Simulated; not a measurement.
Geometry relaxation of AlCo₃ (part 1 of 2)

- system: AlCo₃ (Pm-3m, 4 atoms in the cell)
- method: DFT r2SCAN, scalar-relativistic, plane waves, PAW, spin-polarised

The structure derives from a Materials Project entry. It belongs to a series of runs on one base structure; here: dispersion relaxed: r2SCAN, none. Figures and captions count atoms from 1; the log counts them from 0 in places.

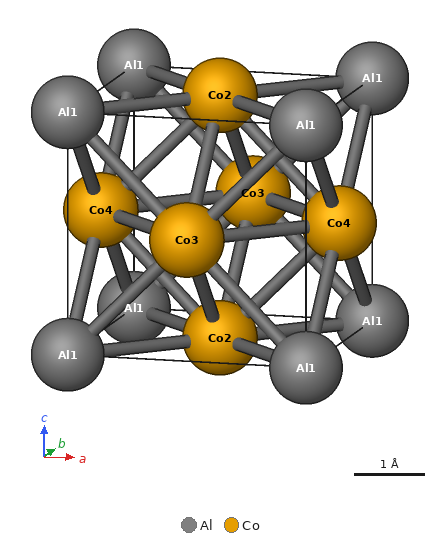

*The input geometry (ball-and-stick view of the cell of the calculation, seen slightly off an axis; atoms are numbered from 1 in the order of the input). An atom can appear more than once, as a periodic image.*

Near neighbours in the periodic cell (some may lie outside the picture): Al has 12 Co at 2.53 Å; Co has 4 Al at 2.53 Å and 8 Co at 2.53 Å.

Key numbers

| quantity | value |
| --- | --- |
| outcome | converged |
| space group (tolerance 0.01 Å) | Pm-3m (221) |
| electrons treated | 54 |
| free energy | −15935.7314 eV |
| Fermi energy | 16.218 eV |
| gap on the k-point mesh | none (metallic) |
| net moment of the cell | 4.59 μB |
| integrated absolute moment | 5.14 μB |
| pressure | 0.01 GPa |
| final volume | 46.13 Å³ |
| largest force (length of the vector) at the end | under 0.001 eV/Å |
| final cell | a = 3.586 Å, b = 3.586 Å, c = 3.586 Å, α = 90.00°, β = 90.00°, γ = 90.00° |
| hardware | 1 thread of Intel Xeon @ 2.50GHz (Skylake/Cascade Lake), 189 GiB of memory available, shared host |
| wall time | 7 min |
| peak memory | 0.66 GiB |

Remarks

The electronic state found may not be the lowest one.

Input
```yaml
crystal:
  lattice:
    - [3.574948, 0.0, 0.0]
    - [0.0, 3.574948, 0.0]
    - [0.0, 0.0, 3.574948]
  atoms:
    - { symbol: Al, position: [0.0, 0.0, 0.0] }
    - { symbol: Co, position: [0.5, 0.5, 0.0], spin: 1.76 }
    - { symbol: Co, position: [0.5, 0.0, 0.5], spin: 1.76 }
    - { symbol: Co, position: [0.0, 0.5, 0.5], spin: 1.76 }
basis:
  ecutwfc: 500
kpoints:
  mp_grid: { grid: [12, 12, 12] }
hamiltonian:
  xc: r2scan
scf:
  occupations: { method: gaussian, width: 0.1 }
output:
  forces: true
  stress: true
  eigenvalues: true
  populations: true
magnetization:
  spin_polarized: true
relax:
  adjacent_minimum: "off"
  f_tol: 0.01
  max_steps: 60
  cell: { stress_tol: 0.05 }
```

Launched with:
```bash
dft run input.yaml --threads 1 --pin off --max-ram 2560MiB --backend cpu --events-out ev --progress --plain --runs-dir out
```

The program's output
```
Engine: dft, x86_64-unknown-linux-gnu
Pseudopotentials: kind: paw
Pseudopotential: Al, paw, valence charge 3, recommended cutoff 500 eV (meta_gga), Al.paw
Pseudopotential: Co, paw, valence charge 17, recommended cutoff 500 eV (meta_gga), Co.paw
Functional definition: r2SCAN
  parameter k0 = 0.174
  parameter k1 = 0.065
  parameter a1 = 4.9479
  exchange = r2scan_x(k0 = k0, k1 = k1, a1 = a1)
  correlation = r2scan_c
Crystal: 4 atoms, lattice volume = 45.689 Å³
Basis set: ecut = 500 eV, 1189 PW (Γ), exchange–correlation on 108×108×108 points (64 copies of the dense FFT grid, shifted against one another)
Bands: 36, of which v1, the nominal top of the filled ones, is band 27 counted from 1 (26 counted from 0)
Symmetry: 48 space group operations
Space group: Pm-3m (ITA 221), of the structure as read, at distance tolerance 3.6e-5 Å
Magnetic group: BNS 221.92 (UNI 1594), of the structure as read, at distance tolerance 3.6e-5 Å
k-points: 84 of 1728
Non-local potential: Al, projectors of the file, l = 0: 2, l = 1: 2, l = 2: 1
Non-local potential: Co, projectors of the file, l = 0: 3, l = 1: 2, l = 2: 3, l = 3: 1
PAW form: soft (Blöchl's): semilocal exchange-correlation on the pseudo side does not see the compensation charge
PAW frozen core: Al, regenerated for the run's functional (the file was generated under x = pbe(κ = 0.804, μ = 0.2195149727645171), c = pbe(β = 0.06672455060314922))
PAW frozen core: Co, regenerated for the run's functional (the file was generated under x = pbe(κ = 0.804, μ = 0.2195149727645171), c = pbe(β = 0.06672455060314922))
PAW one-centre angular grid: Al, 302 points (default); XC on 160 Gauss nodes
PAW one-centre angular grid: Co, 590 points (default); XC on 160 Gauss nodes
Initial density: superposition of atomic densities (chi_scale 0.1, normalization cell)
Starting moments: Σ|m| = 5.28 μB on 3 of 4 sites
Initial wavefunctions: pseudopotential atomic-orbital guess
Functional: x = r2scan, c = r2scan; τ floored in thin density (d = 2e-4 eV/Å³)
SCF iter   1: F=—  HF=-15933.547352 eV  |F-HF|=—  |Δ(HF+E_count)|=         —  Δρ=7.29e-2 (↑2.54e-2 ↓7.29e-2)  dr2=2.53e0  dr2_τ=2.81e-2  dr2_m=2.83e-1  M=4.859 μB ∫|m|=5.355 μB  β_m=1.00  ethr=3.10e-3  ⟨swp⟩=5.9  Hψ=22300  notcnv=0  defer=27
Mixer restart at iter 1: flushing history
preconditioner: auto → Kerker (q_TF=auto, 2.805 Å⁻¹)  [metal: Δε(μ)=0.004 eV  Ē_g=7.994 eV  σ=0.100 eV  W_gap=0.02  n_scr=18 (ndim 8)  ℏωp=30.1 eV  f_vac=0.000  D(μ)=7.05/eV (n_scr^D=122)]
spin=Collinear: Kerker preconditioning applied to the charge; magnetization (m = ρ↑ − ρ↓) channel mixes plain (no charge-response kernel on spin).
SCF iter   2: F=—  HF=-15933.075790 eV  |F-HF|=—  |Δ(HF+E_count)|=   4.72e-1  Δρ=1.61e-2 (↑1.12e-2 ↓1.61e-2)  dr2=2.31e-1  dr2_τ=1.83e-2  dr2_m=2.85e-2  M=4.753 μB ∫|m|=5.560 μB  β_m=1.00  ethr=3.10e-3  ⟨swp⟩=2.5  Hψ=10677  notcnv=0  defer=396  κ⁻¹=1.0e0(r=1)
SCF iter   3: F=—  HF=-15934.148910 eV  |F-HF|=—  |Δ(HF+E_count)|=         —  Δρ=6.91e-2 (↑3.19e-2 ↓6.91e-2)  dr2=6.08e-1  dr2_τ=1.17e-2  dr2_m=9.67e-1  M=5.848 μB ∫|m|=6.618 μB  β_m=1.00  ethr=4.27e-4  ⟨swp⟩=2.4  Hψ=8370  notcnv=0  defer=401
Mixer restart at iter 3: flushing history
SCF iter   4: F=—  HF=-15935.354413 eV  |F-HF|=—  |Δ(HF+E_count)|=    1.21e0  Δρ=9.21e-2 (↑2.94e-2 ↓9.21e-2)  dr2=3.98e0  dr2_τ=1.48e-2  dr2_m=4.79e-1  M=4.922 μB ∫|m|=5.816 μB  β_m=1.00  ethr=9.26e-5  ⟨swp⟩=2.7  Hψ=13384  notcnv=0  defer=401
SCF iter   5: F=—  HF=-15935.239996 eV  |F-HF|=—  |Δ(HF+E_count)|=   1.14e-1  Δρ=2.99e-2 (↑1.30e-2 ↓2.99e-2)  dr2=7.74e-1  dr2_τ=2.96e-2  dr2_m=3.57e-2  M=4.743 μB ∫|m|=5.642 μB  β_m=1.00  ethr=9.26e-5  ⟨swp⟩=3.1  Hψ=15336  notcnv=0  defer=443  κ⁻¹=1.0e0(r=1)
SCF iter   6: F=—  HF=-15935.361246 eV  |F-HF|=—  |Δ(HF+E_count)|=   1.21e-1  Δρ=1.03e-2 (↑6.93e-3 ↓1.03e-2)  dr2=2.07e-1  dr2_τ=7.35e-4  dr2_m=3.60e-3  M=4.574 μB ∫|m|=5.483 μB  β_m=1.00  ethr=9.26e-5  ⟨swp⟩=2.1  Hψ=12160  notcnv=0  defer=443  κ⁻¹=2.8e-2(r=2)
SCF iter   7: F=—  HF=-15937.045663 eV  |F-HF|=—  |Δ(HF+E_count)|=         —  Δρ=5.52e-2 (↑7.01e-3 ↓5.52e-2)  dr2=2.42e-1  dr2_τ=1.47e-2  dr2_m=3.40e-1  M=4.515 μB ∫|m|=5.252 μB  β_m=1.00  ethr=9.26e-5  ⟨swp⟩=2.0  Hψ=9137  notcnv=0  defer=423
Mixer restart at iter 7: flushing history
SCF iter   8: F=—  HF=-15935.718473 eV  |F-HF|=—  |Δ(HF+E_count)|=    1.33e0  Δρ=1.10e-2 (↑3.33e-3 ↓1.10e-2)  dr2=7.27e-2  dr2_τ=3.12e-4  dr2_m=8.75e-3  M=4.496 μB ∫|m|=5.150 μB  β_m=1.00  ethr=9.26e-5  ⟨swp⟩=2.2  Hψ=12193  notcnv=0  defer=422
SCF iter   9: F=—  HF=-15935.720788 eV  |F-HF|=—  |Δ(HF+E_count)|=   2.32e-3  Δρ=4.31e-3 (↑3.35e-3 ↓4.31e-3)  dr2=1.97e-2  dr2_τ=2.56e-4  dr2_m=1.30e-3  M=4.497 μB ∫|m|=5.111 μB  β_m=1.00  ethr=9.26e-5  ⟨swp⟩=2.2  Hψ=10840  notcnv=0  defer=430  κ⁻¹=1.0e0(r=1)
SCF iter  10: F=—  HF=-15935.723758 eV  |F-HF|=—  |Δ(HF+E_count)|=   2.97e-3  Δρ=2.76e-3 (↑2.69e-3 ↓2.76e-3)  dr2=8.59e-3  dr2_τ=1.72e-4  dr2_m=5.81e-5  M=4.502 μB ∫|m|=5.088 μB  β_m=1.00  ethr=3.64e-5  ⟨swp⟩=2.0  Hψ=7885  notcnv=0  defer=430  κ⁻¹=3.4e-2(r=2)
SCF iter  11: F=—  HF=-15935.727255 eV  |F-HF|=—  |Δ(HF+E_count)|=   3.50e-3  Δρ=1.66e-3 (↑1.43e-3 ↓1.66e-3)  dr2=2.60e-3  dr2_τ=3.42e-5  dr2_m=1.14e-5  M=4.511 μB ∫|m|=5.076 μB  β_m=1.00  ethr=1.59e-5  ⟨swp⟩=2.1  Hψ=9514  notcnv=0  defer=430  κ⁻¹=1.7e-2(r=3)
SCF iter  12: F=—  HF=-15935.728962 eV  |F-HF|=—  |Δ(HF+E_count)|=   1.71e-3  Δρ=8.55e-4 (↑7.14e-4 ↓8.55e-4)  dr2=5.77e-4  dr2_τ=7.13e-6  dr2_m=9.50e-6  M=4.522 μB ∫|m|=5.074 μB  β_m=1.00  ethr=4.81e-6  ⟨swp⟩=2.5  Hψ=11087  notcnv=0  defer=430  κ⁻¹=6.3e-4(r=4)
SCF iter  13: F=—  HF=-15935.729151 eV  |F-HF|=—  |Δ(HF+E_count)|=   1.89e-4  Δρ=4.53e-4 (↑2.48e-4 ↓4.53e-4)  dr2=6.39e-5  dr2_τ=1.66e-6  dr2_m=1.96e-5  M=4.530 μB ∫|m|=5.086 μB  β_m=1.00  ethr=1.07e-6  ⟨swp⟩=2.0  Hψ=8553  notcnv=0  defer=430  κ⁻¹=1.2e-4(r=5)
SCF iter  14: F=—  HF=-15935.729311 eV  |F-HF|=—  |Δ(HF+E_count)|=   1.60e-4  Δρ=2.89e-4 (↑2.67e-4 ↓2.89e-4)  dr2=5.42e-5  dr2_τ=1.63e-6  dr2_m=4.79e-7  M=4.535 μB ∫|m|=5.085 μB  β_m=1.00  ethr=1.18e-7  ⟨swp⟩=2.0  Hψ=10653  notcnv=0  defer=430  κ⁻¹=7.7e-5(r=6)
SCF iter  15: F=—  HF=-15935.729323 eV  |F-HF|=—  |Δ(HF+E_count)|=   1.23e-5  Δρ=2.37e-4 (↑2.37e-4 ↓2.18e-4)  dr2=4.02e-5  dr2_τ=7.48e-7  dr2_m=1.25e-7  M=4.535 μB ∫|m|=5.084 μB  β_m=1.00  ethr=1.00e-7  ⟨swp⟩=1.0  Hψ=6056  notcnv=0  defer=430  κ⁻¹=1.2e-5(r=7)
SCF iter  16: F=—  HF=-15935.729328 eV  |F-HF|=—  |Δ(HF+E_count)|=   4.42e-6  Δρ=9.86e-5 (↑9.86e-5 ↓7.23e-5)  dr2=6.91e-6  dr2_τ=7.56e-8  dr2_m=1.40e-7  M=4.535 μB ∫|m|=5.083 μB  β_m=1.00  ethr=7.44e-8  ⟨swp⟩=1.8  Hψ=7921  notcnv=0  defer=430  κ⁻¹=4.1e-6(r=8)
SCF iter  17: F=—  HF=-15935.729325 eV  |F-HF|=—  |Δ(HF+E_count)|=   3.08e-6  Δρ=4.58e-5 (↑3.22e-5 ↓4.58e-5)  dr2=9.31e-7  dr2_τ=2.97e-8  dr2_m=3.96e-8  M=4.535 μB ∫|m|=5.084 μB  β_m=1.00  ethr=1.28e-8  ⟨swp⟩=2.0  Hψ=10319  notcnv=0  defer=430  κ⁻¹=5.8e-6(r=8)
SCF iter  18: F=—  HF=-15935.729326 eV  |F-HF|=—  |Δ(HF+E_count)|=   9.38e-7  Δρ=3.31e-5 (↑3.31e-5 ↓1.47e-5)  dr2=3.23e-7  dr2_τ=2.16e-8  dr2_m=7.22e-8  M=4.535 μB ∫|m|=5.084 μB  β_m=1.00  ethr=1.72e-9  ⟨swp⟩=2.0  Hψ=8579  notcnv=0  defer=430  κ⁻¹=1.3e-5(r=8)
SCF iter  19: F=—  HF=-15935.729326 eV  |F-HF|=—  |Δ(HF+E_count)|=   7.68e-7  Δρ=2.44e-5 (↑2.44e-5 ↓2.22e-5)  dr2=5.13e-7  dr2_τ=7.32e-9  dr2_m=2.40e-9  M=4.536 μB ∫|m|=5.084 μB  β_m=1.00  ethr=5.98e-10  ⟨swp⟩=2.0  Hψ=10611  notcnv=0  defer=430  κ⁻¹=5.5e-6(r=8)
SCF iter  20: F=—  HF=-15935.729326 eV  |F-HF|=—  |Δ(HF+E_count)|=   1.30e-7  Δρ=1.42e-5 (↑6.26e-6 ↓1.42e-5)  dr2=9.43e-8  dr2_τ=9.55e-10  dr2_m=1.04e-8  M=4.536 μB ∫|m|=5.084 μB  β_m=1.00  ethr=5.98e-10  ⟨swp⟩=1.8  Hψ=8037  notcnv=0  defer=430  κ⁻¹=2.2e-5(r=8)
SCF iter  21: F=-15935.729326 eV  HF=-15935.729326 eV  |F-HF|=4.85e-9  |Δ(HF+E_count)|=   2.96e-9  Δρ=4.59e-6 (↑3.24e-6 ↓4.59e-6)  dr2=1.27e-8  dr2_τ=2.56e-10  dr2_m=6.36e-10  M=4.536 μB ∫|m|=5.084 μB  ethr=1.75e-10  ⟨swp⟩=7.6  Hψ=25911  notcnv=0
SCF 1 converged in 21 iterations: F = -15935.729326 eV  dr2 = 1.27e-8
  greatest PAW one-centre occupation: 1.004 electrons in one spin orbital (limit 2), on the Co atom at site 1 (counted from 0), in its partial waves of l = 1
relax step   1: F+E_penalty+E_count = -15935.72932629 eV  Δ(F+E_penalty+E_count) = +0.000e0 eV  max|allowed force component| = 9.608e-29 eV/Å  Δτ_max = 0.0000 Å  P = +1.502 GPa  Ω = 45.689 Å³  (21 SCF iters, dr2 threshold 1.00e-7 eV, accepted)
Crystal: 4 atoms, lattice volume = 45.900 Å³
Initial density: handed on by an earlier stage of this run
Starting moments: Σ|m| = 5.28 μB on 3 of 4 sites; this step starts from the density that it was given
Initial wavefunctions: those handed on with the density
iter 1 solved again at ethr=1.10e-6 eV; its pass at ethr=3.10e-3 eV (dr2=5.94e-4 eV) is discarded
SCF iter   1: F=—  HF=-15935.729361 eV  |F-HF|=—  |Δ(HF+E_count)|=         —  Δρ=1.46e-3 (↑1.46e-3 ↓4.89e-4)  dr2=8.14e-4  dr2_τ=5.17e-4  dr2_m=1.74e-4  M=4.548 μB ∫|m|=5.102 μB  β_m=1.00  ethr=1.10e-6  ⟨swp⟩=2.0  Hψ=26876  notcnv=0
preconditioner: auto → none  [metal: Δε(μ)=0.011 eV  Ē_g=8.332 eV  σ=0.100 eV  W_gap=0.06  n_scr=6 (ndim 8)  ℏωp=30.0 eV  f_vac=0.000  D(μ)=2.37/eV (n_scr^D=26)]
SCF iter   2: F=—  HF=-15935.730376 eV  |F-HF|=—  |Δ(HF+E_count)|=   1.02e-3  Δρ=4.49e-4 (↑4.49e-4 ↓1.94e-4)  dr2=6.20e-5  dr2_τ=3.74e-6  dr2_m=8.85e-6  M=4.548 μB ∫|m|=5.099 μB  β_m=1.00  ethr=1.10e-6  ⟨swp⟩=2.0  Hψ=10618  notcnv=0  κ⁻¹=1.0e0(r=1)
SCF iter   3: F=—  HF=-15935.730476 eV  |F-HF|=—  |Δ(HF+E_count)|=   1.00e-4  Δρ=1.72e-4 (↑1.10e-4 ↓1.72e-4)  dr2=9.19e-6  dr2_τ=4.64e-7  dr2_m=9.66e-7  M=4.550 μB ∫|m|=5.101 μB  β_m=1.00  ethr=1.15e-7  ⟨swp⟩=2.2  Hψ=8847  notcnv=0  κ⁻¹=4.2e-3(r=2)
SCF iter   4: F=—  HF=-15935.730549 eV  |F-HF|=—  |Δ(HF+E_count)|=   7.29e-5  Δρ=1.24e-4 (↑5.87e-5 ↓1.24e-4)  dr2=3.70e-6  dr2_τ=1.51e-7  dr2_m=1.13e-6  M=4.551 μB ∫|m|=5.102 μB  β_m=1.00  ethr=1.70e-8  ⟨swp⟩=2.1  Hψ=9495  notcnv=0  κ⁻¹=5.0e-4(r=3)
SCF iter   5: F=—  HF=-15935.730631 eV  |F-HF|=—  |Δ(HF+E_count)|=   8.17e-5  Δρ=8.50e-5 (↑2.83e-5 ↓8.50e-5)  dr2=3.58e-6  dr2_τ=1.46e-8  dr2_m=4.79e-7  M=4.554 μB ∫|m|=5.104 μB  β_m=1.00  ethr=6.86e-9  ⟨swp⟩=2.0  Hψ=10471  notcnv=0  κ⁻¹=7.0e-5(r=4)
SCF iter   6: F=—  HF=-15935.730621 eV  |F-HF|=—  |Δ(HF+E_count)|=   1.01e-5  Δρ=9.22e-5 (↑3.01e-5 ↓9.22e-5)  dr2=4.08e-6  dr2_τ=1.82e-8  dr2_m=5.58e-7  M=4.554 μB ∫|m|=5.104 μB  β_m=1.00  ethr=6.64e-9  ⟨swp⟩=1.0  Hψ=6048  notcnv=0  κ⁻¹=5.8e-6(r=5)
SCF iter   7: F=—  HF=-15935.730679 eV  |F-HF|=—  |Δ(HF+E_count)|=   5.77e-5  Δρ=2.44e-5 (↑1.46e-5 ↓2.44e-5)  dr2=2.21e-7  dr2_τ=4.68e-9  dr2_m=5.14e-8  M=4.558 μB ∫|m|=5.108 μB  β_m=1.00  ethr=6.64e-9  ⟨swp⟩=2.1  Hψ=10657  notcnv=0  κ⁻¹=9.2e-8(r=6)
SCF iter   8: F=—  HF=-15935.730684 eV  |F-HF|=—  |Δ(HF+E_count)|=   5.11e-6  Δρ=1.17e-5 (↑1.17e-5 ↓7.09e-6)  dr2=1.12e-7  dr2_τ=3.02e-9  dr2_m=3.16e-9  M=4.560 μB ∫|m|=5.110 μB  β_m=1.00  ethr=4.09e-10  ⟨swp⟩=3.0  Hψ=12077  notcnv=0  κ⁻¹=4.2e-8(r=7)
SCF iter   9: F=-15935.730684 eV  HF=-15935.730684 eV  |F-HF|=8.11e-8  |Δ(HF+E_count)|=   1.00e-7  Δρ=1.49e-5 (↑1.01e-5 ↓1.49e-5)  dr2=1.87e-7  dr2_τ=4.45e-10  dr2_m=3.25e-9  M=4.560 μB ∫|m|=5.110 μB  ethr=2.07e-10  ⟨swp⟩=2.0  Hψ=16658  notcnv=0
SCF 2 converged in 9 iterations: F = -15935.730684 eV  dr2 = 1.87e-7
  greatest PAW one-centre occupation: 1.004 electrons in one spin orbital (limit 2), on the Co atom at site 3 (counted from 0), in its partial waves of l = 1
relax step   2: F+E_penalty+E_count = -15935.73068370 eV  Δ(F+E_penalty+E_count) = -1.357e-3 eV  max|allowed force component| = 1.078e-29 eV/Å  Δτ_max = 0.0000 Å  P = +0.776 GPa  Ω = 45.900 Å³  energy of the carried Pulay correction = -1.452e-4 eV  (9 SCF iters, dr2 threshold 4.00e-7 eV, accepted)
Crystal: 4 atoms, lattice volume = 46.129 Å³
iter 1 solved again at ethr=1.27e-6 eV; its pass at ethr=3.10e-3 eV (dr2=6.87e-4 eV) is discarded
```
